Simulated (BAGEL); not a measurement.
**C4H4 (1-buten-3-yne) at HF/cc-pVDZ (density fitting with cc-pvqz-jkfit)**

Aim: the energy change on altering one bond length of C4H4 (1-buten-3-yne) at HF/cc-pVDZ (density fitting with cc-pvqz-jkfit), from 2 runs. 

The calculation is run with BAGEL 1.2.2.

1 further run of the same task is left out (set aside as unsound or not needed).

**The experiment to reproduce.**

NIST CCCBDB quotes, for the gas: dipole moment 0.22 D.

How close the calculation comes is told below.

## Step 1: Starting point

The species is C4H4 (8 atoms), meant as a singlet with charge 0. SMILES: `C#CC=C`. The coordinates come from a PBE0-D4/def2-TZVP relaxation.

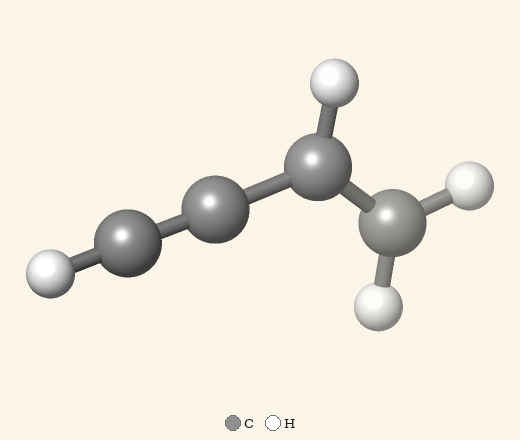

The structure, seen from a chosen angle (carbon grey, hydrogen white).

## Step 2: A single-point energy at HF/cc-pVDZ (density fitting with cc-pvqz-jkfit)

Contents of hf.json:

```json
{ "bagel" : [

{
  "title" : "molecule",
  "basis" : "cc-pvdz.json",
  "df_basis" : "cc-pvqz-jkfit",
  "angstrom" : true,
  "geometry" : [
    { "atom" : "C", "xyz" : [      -1.091410,       1.580200,      -0.894340 ] },
    { "atom" : "C", "xyz" : [      -0.344360,       0.836000,      -0.315100 ] },
    { "atom" : "C", "xyz" : [       0.557310,      -0.009980,       0.378930 ] },
    { "atom" : "C", "xyz" : [       0.447630,      -1.336260,       0.433930 ] },
    { "atom" : "H", "xyz" : [      -1.757270,       2.231190,      -1.409380 ] },
    { "atom" : "H", "xyz" : [       1.379720,       0.485740,       0.888310 ] },
    { "atom" : "H", "xyz" : [       1.169620,      -1.929270,       0.981270 ] },
    { "atom" : "H", "xyz" : [      -0.361240,      -1.857610,      -0.063610 ] }
  ]
},

{ "title" : "hf" },

{ "title" : "print", "file" : "orbitals.molden", "orbitals" : true }

]}
```

The basis set cc-pVDZ is read from a file made from the Basis Set Exchange's data (not shown).

Launch:

```console
$ BAGEL_NUM_THREADS=1 BAGEL hf.json > hf.out
```

The log of the run:

```text
* using 1 threads per process

  ===============================================================
  ===============================================================

  *** Geometry ***

  { "atom" : "C", "xyz" : [     -2.062466,      2.986145,     -1.690058 ] },
  { "atom" : "C", "xyz" : [     -0.650746,      1.579811,     -0.595453 ] },
  { "atom" : "C", "xyz" : [      1.053163,     -0.018859,      0.716074 ] },
  { "atom" : "C", "xyz" : [      0.845898,     -2.525165,      0.820009 ] },
  { "atom" : "H", "xyz" : [     -3.320759,      4.216338,     -2.663342 ] },
  { "atom" : "H", "xyz" : [      2.607293,      0.917916,      1.678663 ] },
  { "atom" : "H", "xyz" : [      2.210261,     -3.645792,      1.854332 ] },
  { "atom" : "H", "xyz" : [     -0.682645,     -3.510374,     -0.120205 ] },

  Number of auxiliary basis functions:      628

  Since a DF basis is specified, we compute 2- and 3-index integrals:
    o Being stored without compression. Storage requirement is 0.029 GB

  Number of basis functions:       76
  Number of electrons      :       28

    * METHOD: MOLECULE                             0.39

  *** RHF ***

  === Nuclear Repulsion ===
    90.4501757952

      * DIIS with orbital gradients will be used.

  === RHF iteration (cc-pvdz.json) ===
      0       -153.61557271          0.01386199           0.05
      1       -153.71190327          0.00461023           0.05
      2       -153.72024368          0.00137192           0.05
      3       -153.72114267          0.00034687           0.05
      4       -153.72118564          0.00006872           0.05
      5       -153.72119011          0.00004469           0.05
      6       -153.72119126          0.00002405           0.05
      7       -153.72119188          0.00000887           0.05
      8       -153.72119205          0.00000312           0.05
      9       -153.72119207          0.00000114           0.05
     10       -153.72119207          0.00000048           0.05
     11       -153.72119207          0.00000015           0.05
     12       -153.72119207          0.00000007           0.05
     13       -153.72119207          0.00000003           0.05
     14       -153.72119207          0.00000001           0.05
     15       -153.72119207          0.00000000           0.05
    * SCF iteration converged.

    * Permanent dipole moment:
           (   -0.081393,     0.160845,    -0.070914) a.u.

    * METHOD: HF                                   0.95

    * METHOD: PRINT                                0.01

  ===============================================================
```

Wall time 1.5 s (1 thread of Arm Neoverse V1, shared host); peak memory 0.11 GiB.

## Step 3: The distorted shape at the same level

Contents of hf.json:

```json
{ "bagel": [

{
  "title": "molecule",
  "basis": "cc-pvdz.json",
  "df_basis": "cc-pvqz-jkfit",
  "angstrom": true,
  "geometry": [
    { "atom": "C", "xyz": [   -0.991517,    1.482537,   -0.817073 ] },
    { "atom": "C", "xyz": [   -0.244467,    0.738337,   -0.237833 ] },
    { "atom": "C", "xyz": [    0.657203,   -0.107643,    0.456197 ] },
    { "atom": "C", "xyz": [    0.547523,   -1.433923,    0.511197 ] },
    { "atom": "H", "xyz": [   -1.757270,    2.231190,   -1.409380 ] },
    { "atom": "H", "xyz": [    1.479613,    0.388077,    0.965577 ] },
    { "atom": "H", "xyz": [    1.269513,   -2.026933,    1.058537 ] },
    { "atom": "H", "xyz": [   -0.261347,   -1.955273,    0.013657 ] }
  ]
},
{
  "title": "hf"
},
{
  "title": "print",
  "file": "orbitals.molden",
  "orbitals": true
}

]}
```

The basis set cc-pVDZ is read from a file made from the Basis Set Exchange's data (not shown).

Launch:

```console
$ BAGEL_NUM_THREADS=1 BAGEL hf.json > hf.out
```

The log of the run:

```text
* using 1 threads per process

  ===============================================================
  ===============================================================

  *** Geometry ***

  { "atom" : "C", "xyz" : [     -1.873696,      2.801589,     -1.544044 ] },
  { "atom" : "C", "xyz" : [     -0.461976,      1.395255,     -0.449439 ] },
  { "atom" : "C", "xyz" : [      1.241934,     -0.203416,      0.862087 ] },
  { "atom" : "C", "xyz" : [      1.034669,     -2.709722,      0.966022 ] },
  { "atom" : "H", "xyz" : [     -3.320759,      4.216338,     -2.663342 ] },
  { "atom" : "H", "xyz" : [      2.796063,      0.733359,      1.824676 ] },
  { "atom" : "H", "xyz" : [      2.399032,     -3.830348,      2.000345 ] },
  { "atom" : "H", "xyz" : [     -0.493874,     -3.694930,      0.025808 ] },

  Number of auxiliary basis functions:      628

  Since a DF basis is specified, we compute 2- and 3-index integrals:
    o Being stored without compression. Storage requirement is 0.029 GB

  Number of basis functions:       76
  Number of electrons      :       28

    * METHOD: MOLECULE                             0.38

  *** RHF ***

  === Nuclear Repulsion ===
    89.8998169660

      * DIIS with orbital gradients will be used.

  === RHF iteration (cc-pvdz.json) ===
      0       -153.59523099          0.01413666           0.05
      1       -153.69456082          0.00496769           0.05
      2       -153.70420222          0.00170293           0.05
      3       -153.70537801          0.00063294           0.05
      4       -153.70554696          0.00012328           0.05
      5       -153.70555490          0.00004404           0.05
      6       -153.70555702          0.00003047           0.05
      7       -153.70555809          0.00000947           0.05
      8       -153.70555827          0.00000366           0.05
      9       -153.70555830          0.00000156           0.05
     10       -153.70555830          0.00000061           0.05
     11       -153.70555830          0.00000025           0.05
     12       -153.70555830          0.00000011           0.05
     13       -153.70555830          0.00000004           0.05
     14       -153.70555830          0.00000002           0.05
     15       -153.70555830          0.00000001           0.05
    * SCF iteration converged.

    * Permanent dipole moment:
           (   -0.036467,     0.113560,    -0.035837) a.u.

    * METHOD: HF                                   0.93

    * METHOD: PRINT                                0.01

  ===============================================================
```

Run time: 1.4 s. Hardware: 1 thread of Arm Neoverse V1, shared host; peak memory 0.11 GiB.

## Step 4: Outcome

At HF/cc-pVDZ (density fitting with cc-pvqz-jkfit):

```
                                                         quantity          value
                                        first shape: total energy  -153.72119 Eh
                                       first shape: dipole moment         0.49 D
                                         first shape: HOMO energy       -9.32 eV
                                         first shape: LUMO energy        3.16 eV
                                       first shape: HOMO–LUMO gap       12.48 eV
                                    distorted shape: total energy  -153.70556 Eh
                                   distorted shape: dipole moment         0.32 D
                                     distorted shape: HOMO energy       -9.29 eV
                                     distorted shape: LUMO energy        3.20 eV
                                   distorted shape: HOMO–LUMO gap       12.49 eV
energy change with the C1–H5 bond stretched from 1.064 to 1.224 Å       0.425 eV
```

What this shows: With the C1–H5 bond stretched from 1.064 to 1.224 Å the energy rises by 0.43 eV (9.8 kcal/mol). The first shape isn't relaxed at this level, so the change isn't measured from a minimum. Experiment gives 0.22 D for the dipole moment (NIST CCCBDB), so the computed value is 0.27 D (124 %) too high.
